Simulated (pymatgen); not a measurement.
# Powder pattern of CsPb₂Cl₅

CsPb₂Cl₅ is tetragonal, space group I4/mcm (No. 140). This is a computed pattern, not a measured one: kinematic X-ray intensities for Cu Kα radiation (1.5418 Å) from 0° to 40°, with the atoms at rest and neutral spherical atoms. Lines under 0.5 % of the strongest are left out.

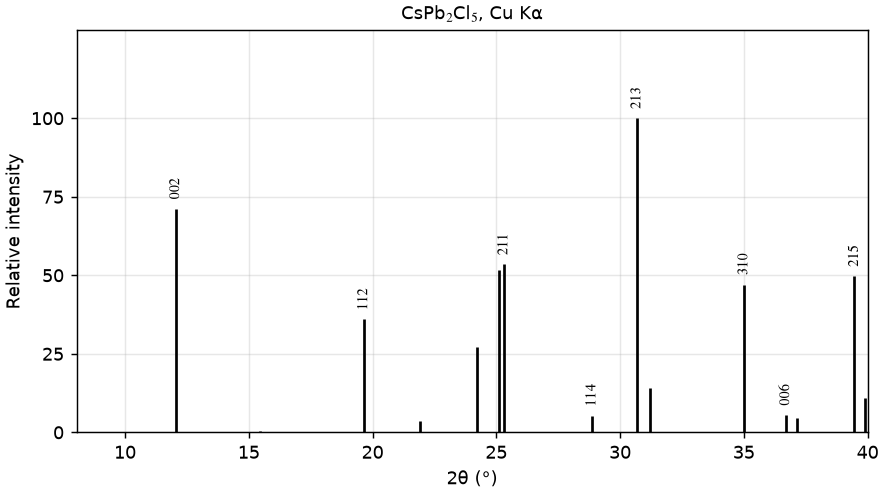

**(310) stands at 35.00° and (002) at 12.04°. What are a and c of this tetragonal cell?** (310) gives a = d√(h² + k²) = 2.564 × 3.162 = 8.11 Å; (002) gives c = 2d = 2 × 7.349 = 14.70 Å.

**Where would the line at 25.30° stand with Co Kα radiation (1.79026 Å)?** The spacing stays at 3.520 Å, so sin θ = 1.79026 / (2 × 3.520) = 0.2543 and 2θ = 29.5°.

**What d belongs to the highest line, at 2θ = 30.68°?** d = λ / (2 sin θ) = 1.5418 / (2 × sin 15.340°) = 2.914 Å; the planes are (213).

The run (pymatgen, X-ray powder pattern, CsPb2Cl5) took 1.9 s on 1 thread of Arm Neoverse N1, shared host.
